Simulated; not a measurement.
**AlHF₂: single-point calculation**

System: AlHF₂.
Method: RKS SPW92 (LDA)/def2-TZVPP.

The geometry comes from this level: PBE0-D4/def2-TZVP.

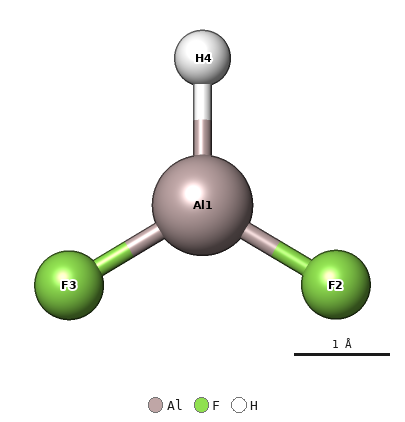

Fig. 1: The structure as given in the input (ball-and-stick view, seen on its broad side; atoms are numbered from 1 in the order of the input). Sticks mark near contacts.

Input file
```yaml
crystal:
  periodic: [false, false, false]
  atoms:
    - {symbol: Al, position_ang: [-0.901300, -0.739301, 0.376951]}
    - {symbol: F, position_ang: [-0.763307, -1.716436, -0.931631]}
    - {symbol: F, position_ang: [-0.096402, -1.161641, 1.740764]}
    - {symbol: H, position_ang: [-1.772260, 0.553579, 0.325889]}
basis:
  gaussian: {orbitals: def2-TZVPP}
hamiltonian: {xc: lda}
```

Launch command:
```bash
dft run in.yaml --threads 2 --pin off --events-out ev --progress --plain --max-ram 4352MiB
```

What the program printed
```
Functional definition: SPW92
  name "SPW92"
  cite "Dirac, Proc. Camb. Phil. Soc. 26, 376 (1930) doi:10.1017/S0305004100016108"
  cite "Slater, Phys. Rev. 81, 385 (1951) doi:10.1103/PhysRev.81.385"
  cite "Perdew & Wang, Phys. Rev. B 45, 13244 (1992) doi:10.1103/PhysRevB.45.13244"
  exchange = slater_x
  correlation = pw_c
640 factors; their error is unknown
mean field evaluation 1: about -11985.7816 eV, gradient 5.5e1 eV
mean field evaluation 2: about -11963.0441 eV, gradient 1.4e2 eV
mean field evaluation 4: about -11990.1525 eV, gradient 2.4e0 eV
mean field evaluation 8: about -11990.1720 eV, gradient 2.0e-2 eV
mean field -11990.16681144 eV, -440.6305030935 hartree, gradient 1.8e-5 eV, S^2 0.000000; 0 other end points of the search recorded, 0 dependent functions left out
reference -11990.16684560 eV, -440.6305043489 hartree; 16, 16 occupied and 102, 102 virtual orbitals, 640 factors
Total energy: -11990.16684560 eV, -440.6305043489 hartree
```

Key numbers

| quantity | value |
| --- | --- |
| outcome | converged |
| total energy | −11990.1668 eV |
| SCF solution under orbital rotations | stable |
| hardware | 2 CPU threads, shared host |
| peak memory | 0.37 GiB |

Cost: the run behind this (4 atoms in its input) took 0.4 s of wall time on 2 threads (processor not recorded). The program was a development build.
